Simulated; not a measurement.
# MnAu: a line through an energy map

Aim: follow the energy of MnAu (P4/mmm, No. 123; 2 atoms in the cell) along one coordinate, total spin moment of the cell, held fixed, with the other held at volume per atom = 14.06 Å³.

Method: DFT LDA, scalar-relativistic, plane waves, PAW.

8 further runs of the same task are left out: 8 set aside as unsound or not needed.

### 1 The structure to begin with

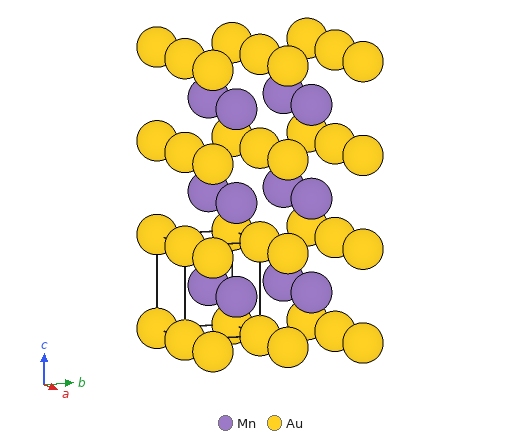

The starting structure, seen slightly off an axis (manganese light purple, gold amber). 2×2×3 cells are drawn. Atoms on the faces are drawn again on the opposite ones.

Structure file:

```xyz
2
Lattice="2.9325 0.0000 0.0000 0.0000 2.9325 0.0000 0.0000 0.0000 3.4775" Properties=species:S:1:pos:R:3 pbc="T T T"
Mn    1.4663    1.4663    1.7388
Au    0.0000    0.0000    0.0000
```

It goes back to an entry of the Materials Project, which need not be the stable form.

This cell was relaxed beforehand with the same method: volume 14.95 Å³/atom, gap on the mesh none (metal), site moments up to 3.6 μB.

### 2 The scan

The energy is mapped over volume and a fixed ferromagnetic moment.

- volume per atom: 5 values from 13.16 to 16.75 Å³
- total spin moment of the cell, held fixed: 7 values from 0.00 to 3.50 μB

Nothing else is relaxed (shape and fractional coordinates fixed). Points are written as (first, second).

### 3 Point (14.06 Å³, 0.58 μB)

input.yaml reads:

```yaml
crystal:
  lattice:
    - [2.8726869976, 0.0, 0.0]
    - [0.0, 2.8726869976, 0.0]
    - [0.0, 0.0, 3.4065528165]
  atoms:
    - { symbol: Mn, position: [0.5, 0.5, 0.5], spin: 0.583 }
    - { symbol: Au, position: [0.0, 0.0, 0.0] }
basis:
  ecutwfc: 520.0
kpoints:
  mp_grid: { grid: [16, 16, 14] }
hamiltonian:
  xc: lda
scf:
  occupations: { method: gaussian, width: 0.15 }
  lower_state_search: "off"
output:
  forces: true
  stress: true
  eigenvalues: true
  populations: true
magnetization:
  spin_polarized: true
  initial_magnetization: 0.5833
  spin_locking: { lock_magnetization: hard }
```

Launch:

```console
$ dft run input.yaml --threads 2 --pin off --max-ram 4096MiB --backend cpu --events-out ev --progress --plain --runs-dir out
```

What it wrote (excerpt; [...] marks lines left out):

```text
Warning: output.stress: scf.convergence.dr2_threshold = 1e-7 eV (the SCF's general default) is looser than the 2e-10 eV advised for a printed stress (1e-10 eV for each atom of the cell: 2). What an SCF threshold leaves in a stress goes as its square root, and in the free energy as the [...]
Warning: RAYON_NUM_THREADS=2 ignored (pool sized by the plan → 2); use --threads N
[...]
Pseudopotentials: kind: paw
Pseudopotential: Mn, paw, valence charge 15, recommended cutoff 420 eV (normal), Mn.paw
Pseudopotential: Au, paw, valence charge 19, recommended cutoff 420 eV (normal), Au.paw
Functional definition: SPW92
[...]
Crystal: 2 atoms, lattice volume = 28.112 Å³
Basis set: ecut = 520 eV, 773 PW (Γ)
Bands: 22, of which v1, the nominal top of the filled ones, is band 17 counted from 1 (16 counted from 0)
Symmetry: 16 space group operations
Space group: P4/mmm (ITA 123), of the structure as read, at distance tolerance 3.0e-5 Å
Magnetic group: BNS 123.339 (UNI 999), of the structure as read, at distance tolerance 3.0e-5 Å
k-points: 360 of 3584
[...]
Starting moments: Σ|m| = 0.5833 μB on 2 of 2 sites
[...]
SCF iter   1: F=—  HF=-16729.152759 eV  |F-HF|=—  |Δ(HF+E_count)|=         —  Δρ=4.46e-1 (↑3.78e-1 ↓4.46e-1)  dr2=2.64e2  dr2_m=2.99e-1  M=0.583 μB ∫|m|=0.583 μB  β_m=0.30  ethr=3.10e-3  ⟨swp⟩=4.2  Hψ=57141  notcnv=0
[...]
SCF iter  15: F=-16705.081639 eV  HF=-16705.081639 eV  |F-HF|=2.53e-9  |Δ(HF+E_count)|=   2.21e-9  Δρ=2.44e-6 (↑2.44e-6 ↓2.07e-6)  dr2=2.91e-9  dr2_m=5.49e-10  M=0.583 μB ∫|m|=0.651 μB  ethr=2.19e-10  ⟨swp⟩=2.9  Hψ=49051  notcnv=0
[...]
SCF converged after 15 iterations
Stability checked in part: among states of this total moment the steps that led to this state did not find it unstable. No probe was made; neither looks for a lower state of another moment (fixed_total_moment; see scf.lower_state_search)
Magnetization: 0.5833 μB (17.2917 up, 16.7084 down)
Absolute magnetization: 0.6518 μB (∫|ρ↑−ρ↓|, with the PAW one-centre terms)
Spin contamination: 0.0217 ħ² per cell (⟨S²⟩ above its minimum at these occupations)
Per-site moments (μB) at R_I (Å): [(0.6014785053998474, 1.0934997516299356), (-0.014461391480275471, 1.0934997516299356)]
Free energy (F): -16705.081639 eV
[...]
E sigma→0 (E₀):  -16705.058865 eV
Entropy (-TS):   -0.045548 eV (-22.774 meV/atom)
Fermi energy:    20.125422 (↑ 20.018921, ↓ 20.231923) eV
[...]
--- Forces (eV/Å), atoms counted from 1 ---
  atom   1  Mn     0.00000000     0.00000000     0.00000000
  atom   2  Au    -0.00000000     0.00000000     0.00000000
[...]
--- Stress (GPa, compression-positive) ---
      -11.014044       0.000000       0.000000
        0.000000     -11.014044       0.000000
        0.000000       0.000000      -3.940173
  P = ⅓ Tr σ = -8.6561 GPa (-86.561 kbar)
--- Band table (eV; the first three rows and the last of 720) ---
  k-point 0 ↑: bands = ["-86.1170", "-58.5084", "-37.4206", "-37.3540", "-37.3540", "-27.6795", "-27.5580", "-27.5580", "10.3983", "13.3150", "13.3937", "15.8273", "15.8273", "16.6670", "18.9824", "19.6516", "20.4997", "20.6826", "20.6826", "24.4485", "29.7471", "29.7471"]
[...]
--- Löwdin populations: 2 sites ---
  site symbol       q [e]    m [muB]
     0     Mn     14.8849     0.6223
     1     Au     18.6804    -0.0129
  spilling = 0.012784 (of n_electrons = 34.000000)
```

Wall time 26 s (2 threads of Intel Xeon Platinum 8375C at 2.90GHz (Ice Lake), shared host); peak memory 0.7 GiB.

### 4 Point (14.06 Å³, 1.17 μB)

input.yaml: that of step 3 with these lines changed.

```diff
@@ -6,3 +6,3 @@
   atoms:
-    - { symbol: Mn, position: [0.5, 0.5, 0.5], spin: 0.583 }
+    - { symbol: Mn, position: [0.5, 0.5, 0.5], spin: 1.167 }
     - { symbol: Au, position: [0.0, 0.0, 0.0] }
@@ -24,3 +24,3 @@
   spin_polarized: true
-  initial_magnetization: 0.5833
+  initial_magnetization: 1.1667
   spin_locking: { lock_magnetization: hard }
```

Launch:

```console
$ dft run input.yaml --threads 2 --pin off --max-ram 4096MiB --backend cpu --events-out ev --progress --plain --runs-dir out
```

What it wrote (excerpt; [...] marks lines left out):

```text
Warning: output.stress: scf.convergence.dr2_threshold = 1e-7 eV (the SCF's general default) is looser than the 2e-10 eV advised for a printed stress (1e-10 eV for each atom of the cell: 2). What an SCF threshold leaves in a stress goes as its square root, and in the free energy as the [...]
Warning: RAYON_NUM_THREADS=2 ignored (pool sized by the plan → 2); use --threads N
[...]
Pseudopotentials: kind: paw
Pseudopotential: Mn, paw, valence charge 15, recommended cutoff 420 eV (normal), Mn.paw
Pseudopotential: Au, paw, valence charge 19, recommended cutoff 420 eV (normal), Au.paw
Functional definition: SPW92
[...]
Crystal: 2 atoms, lattice volume = 28.112 Å³
Basis set: ecut = 520 eV, 773 PW (Γ)
Bands: 22, of which v1, the nominal top of the filled ones, is band 17 counted from 1 (16 counted from 0)
Symmetry: 16 space group operations
Space group: P4/mmm (ITA 123), of the structure as read, at distance tolerance 3.0e-5 Å
Magnetic group: BNS 123.339 (UNI 999), of the structure as read, at distance tolerance 3.0e-5 Å
k-points: 360 of 3584
[...]
Magnetization: 1.1667 μB (17.5834 up, 16.4167 down)
Absolute magnetization: 1.2760 μB (∫|ρ↑−ρ↓|, with the PAW one-centre terms)
Spin contamination: 0.0383 ħ² per cell (⟨S²⟩ above its minimum at these occupations)
Per-site moments (μB) at R_I (Å): [(1.183989456220043, 1.0934997516299356), (-0.014917595769092603, 1.0934997516299356)]
Free energy (F): -16705.169776 eV
[...]
E sigma→0 (E₀):  -16705.149824 eV
Entropy (-TS):   -0.039904 eV (-19.952 meV/atom)
Fermi energy:    20.178823 (↑ 19.993061, ↓ 20.364586) eV
[...]
--- Forces (eV/Å), atoms counted from 1 ---
  atom   1  Mn     0.00000000     0.00000000     0.00000000
  atom   2  Au     0.00000000    -0.00000000     0.00000000
[...]
--- Stress (GPa, compression-positive) ---
       -9.687964       0.000000       0.000000
        0.000000      -9.687964       0.000000
        0.000000       0.000000      -1.584896
  P = ⅓ Tr σ = -6.9869 GPa (-69.869 kbar)
--- Band table (eV; the first three rows and the last of 720) ---
[... band rows left out ...]
[...]
--- Löwdin populations: 2 sites ---
  site symbol       q [e]    m [muB]
     0     Mn     14.8719     1.2277
     1     Au     18.6893    -0.0135
  spilling = 0.012906 (of n_electrons = 34.000000)
```

Wall time 25 s (2 threads of Intel Xeon Platinum 8375C at 2.90GHz (Ice Lake), shared host); peak memory 0.71 GiB.

### 5 Grid point (14.06 Å³, 1.75 μB)

input.yaml: that of step 4 with these lines changed.

```diff
@@ -6,3 +6,3 @@
   atoms:
-    - { symbol: Mn, position: [0.5, 0.5, 0.5], spin: 1.167 }
+    - { symbol: Mn, position: [0.5, 0.5, 0.5], spin: 1.75 }
     - { symbol: Au, position: [0.0, 0.0, 0.0] }
@@ -24,3 +24,3 @@
   spin_polarized: true
-  initial_magnetization: 1.1667
+  initial_magnetization: 1.75
   spin_locking: { lock_magnetization: hard }
```

Launch:

```console
$ dft run input.yaml --threads 2 --pin off --max-ram 4096MiB --backend cpu --events-out ev --progress --plain --runs-dir out
```

What it wrote (excerpt; [...] marks lines left out):

```text
Warning: output.stress: scf.convergence.dr2_threshold = 1e-7 eV (the SCF's general default) is looser than the 2e-10 eV advised for a printed stress (1e-10 eV for each atom of the cell: 2). What an SCF threshold leaves in a stress goes as its square root, and in the free energy as the [...]
Warning: RAYON_NUM_THREADS=2 ignored (pool sized by the plan → 2); use --threads N
[...]
Pseudopotentials: kind: paw
Pseudopotential: Mn, paw, valence charge 15, recommended cutoff 420 eV (normal), Mn.paw
Pseudopotential: Au, paw, valence charge 19, recommended cutoff 420 eV (normal), Au.paw
Functional definition: SPW92
[...]
Crystal: 2 atoms, lattice volume = 28.112 Å³
Basis set: ecut = 520 eV, 773 PW (Γ)
Bands: 22, of which v1, the nominal top of the filled ones, is band 17 counted from 1 (16 counted from 0)
Symmetry: 16 space group operations
Space group: P4/mmm (ITA 123), of the structure as read, at distance tolerance 3.0e-5 Å
Magnetic group: BNS 123.339 (UNI 999), of the structure as read, at distance tolerance 3.0e-5 Å
k-points: 360 of 3584
[...]
Magnetization: 1.7500 μB (17.8750 up, 16.1250 down)
Absolute magnetization: 1.8669 μB (∫|ρ↑−ρ↓|, with the PAW one-centre terms)
Spin contamination: 0.0514 ħ² per cell (⟨S²⟩ above its minimum at these occupations)
Per-site moments (μB) at R_I (Å): [(1.7394580339366978, 1.0934997516299356), (0.0036306408423432135, 1.0934997516299356)]
Free energy (F): -16705.287340 eV
[...]
E sigma→0 (E₀):  -16705.269169 eV
Entropy (-TS):   -0.036341 eV (-18.171 meV/atom)
Fermi energy:    20.224123 (↑ 20.013339, ↓ 20.434906) eV
[...]
--- Forces (eV/Å), atoms counted from 1 ---
  atom   1  Mn     0.00000000     0.00000000     0.00000000
  atom   2  Au    -0.00000000     0.00000000     0.00000000
[...]
--- Stress (GPa, compression-positive) ---
       -7.350374       0.000000       0.000000
        0.000000      -7.350374       0.000000
        0.000000       0.000000       1.743622
  P = ⅓ Tr σ = -4.3190 GPa (-43.190 kbar)
--- Band table (eV; the first three rows and the last of 720) ---
[... band rows left out ...]
[...]
--- Löwdin populations: 2 sites ---
  site symbol       q [e]    m [muB]
     0     Mn     14.8525     1.8076
     1     Au     18.7080     0.0024
  spilling = 0.012928 (of n_electrons = 34.000000)
```

Run time: 25 s. Hardware: 2 threads of Intel Xeon Platinum 8375C at 2.90GHz (Ice Lake), shared host; peak memory 0.72 GiB.

### 6 The run at (14.06 Å³, 2.33 μB)

input.yaml: that of step 5 with these lines changed.

```diff
@@ -6,3 +6,3 @@
   atoms:
-    - { symbol: Mn, position: [0.5, 0.5, 0.5], spin: 1.75 }
+    - { symbol: Mn, position: [0.5, 0.5, 0.5], spin: 2.333 }
     - { symbol: Au, position: [0.0, 0.0, 0.0] }
@@ -24,3 +24,3 @@
   spin_polarized: true
-  initial_magnetization: 1.75
+  initial_magnetization: 2.3333
   spin_locking: { lock_magnetization: hard }
```

Launch:

```console
$ dft run input.yaml --threads 2 --pin off --max-ram 4096MiB --backend cpu --events-out ev --progress --plain --runs-dir out
```

What it wrote (excerpt; [...] marks lines left out):

```text
Warning: output.stress: scf.convergence.dr2_threshold = 1e-7 eV (the SCF's general default) is looser than the 2e-10 eV advised for a printed stress (1e-10 eV for each atom of the cell: 2). What an SCF threshold leaves in a stress goes as its square root, and in the free energy as the [...]
Warning: RAYON_NUM_THREADS=2 ignored (pool sized by the plan → 2); use --threads N
[...]
Pseudopotentials: kind: paw
Pseudopotential: Mn, paw, valence charge 15, recommended cutoff 420 eV (normal), Mn.paw
Pseudopotential: Au, paw, valence charge 19, recommended cutoff 420 eV (normal), Au.paw
Functional definition: SPW92
[...]
Crystal: 2 atoms, lattice volume = 28.112 Å³
Basis set: ecut = 520 eV, 773 PW (Γ)
Bands: 23, of which v1, the nominal top of the filled ones, is band 17 counted from 1 (16 counted from 0)
Symmetry: 16 space group operations
Space group: P4/mmm (ITA 123), of the structure as read, at distance tolerance 3.0e-5 Å
Magnetic group: BNS 123.339 (UNI 999), of the structure as read, at distance tolerance 3.0e-5 Å
k-points: 360 of 3584
[...]
Magnetization: 2.3333 μB (18.1667 up, 15.8334 down)
Absolute magnetization: 2.4483 μB (∫|ρ↑−ρ↓|, with the PAW one-centre terms)
Spin contamination: 0.0653 ħ² per cell (⟨S²⟩ above its minimum at these occupations)
Per-site moments (μB) at R_I (Å): [(2.2720739554477416, 1.0934997516299356), (0.03582177848341504, 1.0934997516299356)]
Free energy (F): -16705.413786 eV
[...]
E sigma→0 (E₀):  -16705.392425 eV
Entropy (-TS):   -0.042723 eV (-21.361 meV/atom)
Fermi energy:    20.262154 (↑ 20.033555, ↓ 20.490753) eV
[...]
--- Forces (eV/Å), atoms counted from 1 ---
  atom   1  Mn     0.00000000     0.00000000     0.00000000
  atom   2  Au    -0.00000000     0.00000000     0.00000000
[...]
--- Stress (GPa, compression-positive) ---
       -3.346971       0.000000       0.000000
        0.000000      -3.346971       0.000000
        0.000000       0.000000       4.703697
  P = ⅓ Tr σ = -0.6634 GPa (-6.634 kbar)
--- Band table (eV; the first three rows and the last of 720) ---
[... band rows left out ...]
[...]
--- Löwdin populations: 2 sites ---
  site symbol       q [e]    m [muB]
     0     Mn     14.8295     2.3697
     1     Au     18.7323     0.0292
  spilling = 0.012887 (of n_electrons = 34.000000)
```

Run time: 28 s. Hardware: 2 threads of Intel Xeon Platinum 8375C at 2.90GHz (Ice Lake), shared host; peak memory 0.72 GiB.

### 7 Grid point (14.06 Å³, 2.92 μB)

input.yaml: that of step 6 with these lines changed.

```diff
@@ -6,3 +6,3 @@
   atoms:
-    - { symbol: Mn, position: [0.5, 0.5, 0.5], spin: 2.333 }
+    - { symbol: Mn, position: [0.5, 0.5, 0.5], spin: 2.917 }
     - { symbol: Au, position: [0.0, 0.0, 0.0] }
@@ -24,3 +24,3 @@
   spin_polarized: true
-  initial_magnetization: 2.3333
+  initial_magnetization: 2.9167
   spin_locking: { lock_magnetization: hard }
```

Launch:

```console
$ dft run input.yaml --threads 2 --pin off --max-ram 4096MiB --backend cpu --events-out ev --progress --plain --runs-dir out
```

What it wrote (excerpt; [...] marks lines left out):

```text
Warning: output.stress: scf.convergence.dr2_threshold = 1e-7 eV (the SCF's general default) is looser than the 2e-10 eV advised for a printed stress (1e-10 eV for each atom of the cell: 2). What an SCF threshold leaves in a stress goes as its square root, and in the free energy as the [...]
Warning: RAYON_NUM_THREADS=2 ignored (pool sized by the plan → 2); use --threads N
[...]
Pseudopotentials: kind: paw
Pseudopotential: Mn, paw, valence charge 15, recommended cutoff 420 eV (normal), Mn.paw
Pseudopotential: Au, paw, valence charge 19, recommended cutoff 420 eV (normal), Au.paw
Functional definition: SPW92
[...]
Crystal: 2 atoms, lattice volume = 28.112 Å³
Basis set: ecut = 520 eV, 773 PW (Γ)
Bands: 23, of which v1, the nominal top of the filled ones, is band 17 counted from 1 (16 counted from 0)
Symmetry: 16 space group operations
Space group: P4/mmm (ITA 123), of the structure as read, at distance tolerance 3.0e-5 Å
Magnetic group: BNS 123.339 (UNI 999), of the structure as read, at distance tolerance 3.0e-5 Å
k-points: 360 of 3584
[...]
Magnetization: 2.9167 μB (18.4583 up, 15.5417 down)
Absolute magnetization: 3.0286 μB (∫|ρ↑−ρ↓|, with the PAW one-centre terms)
Spin contamination: 0.0803 ħ² per cell (⟨S²⟩ above its minimum at these occupations)
Per-site moments (μB) at R_I (Å): [(2.795647748295003, 1.0934997516299356), (0.06969184645322929, 1.0934997516299356)]
Free energy (F): -16705.556221 eV
[...]
E sigma→0 (E₀):  -16705.538121 eV
Entropy (-TS):   -0.036200 eV (-18.100 meV/atom)
Fermi energy:    20.336979 (↑ 20.082218, ↓ 20.591740) eV
[...]
--- Forces (eV/Å), atoms counted from 1 ---
  atom   1  Mn     0.00000000    -0.00000000     0.00000000
  atom   2  Au     0.00000000     0.00000000     0.00000000
[...]
--- Stress (GPa, compression-positive) ---
        2.316294       0.000000       0.000000
        0.000000       2.316294       0.000000
        0.000000       0.000000       7.183402
  P = ⅓ Tr σ = 3.9387 GPa (39.387 kbar)
--- Band table (eV; the first three rows and the last of 720) ---
[... band rows left out ...]
[...]
--- Löwdin populations: 2 sites ---
  site symbol       q [e]    m [muB]
     0     Mn     14.8013     2.9279
     1     Au     18.7605     0.0576
  spilling = 0.012888 (of n_electrons = 34.000000)
```

It took 26 s on 2 threads of Intel Xeon Platinum 8375C at 2.90GHz (Ice Lake), shared host; peak memory 0.72 GiB.

### 8 Results

| total spin moment of the cell, held fixed (μB) | step | energy (meV/atom) | pressure (GPa) | absolute magnetic moment (μB per cell) |
| --- | --- | --- | --- | --- |
| 0.00 | – | 315 | −9.2 | 0.00 |
| 0.58 | 3 | 300 | −8.7 | 0.65 |
| 1.17 | 4 | 256 | −7.0 | 1.28 |
| 1.75 | 5 | 197 | −4.3 | 1.87 |
| 2.33 | 6 | 134 | −0.7 | 2.45 |
| 2.92 | 7 | 62 | 3.9 | 3.03 |
| 3.50 | – | 0 | 9.4 | 3.58 |

Energies count from the lowest point of the line. Rows without a step come from runs not printed here or follow by symmetry.

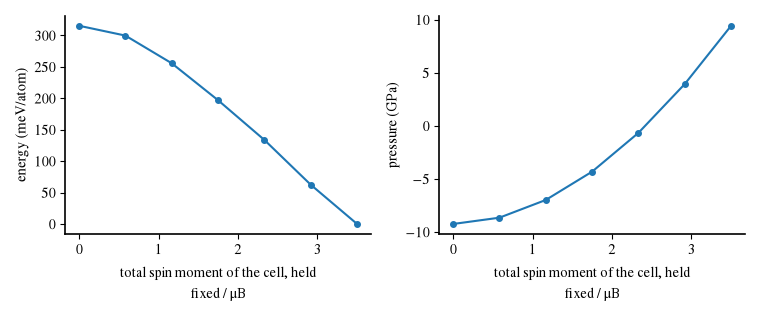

Energy and pressure along the line.

In words: The energy is lowest at the end of the line, 3.50 μB, so the minimum along this coordinate may lie outside the range. The highest point computed, at 0.00 μB, lies 315 meV/atom above the lowest. This is one cut through a surface in two coordinates; the map's lowest point lies off it. The runs treat Au without spin-orbit coupling.
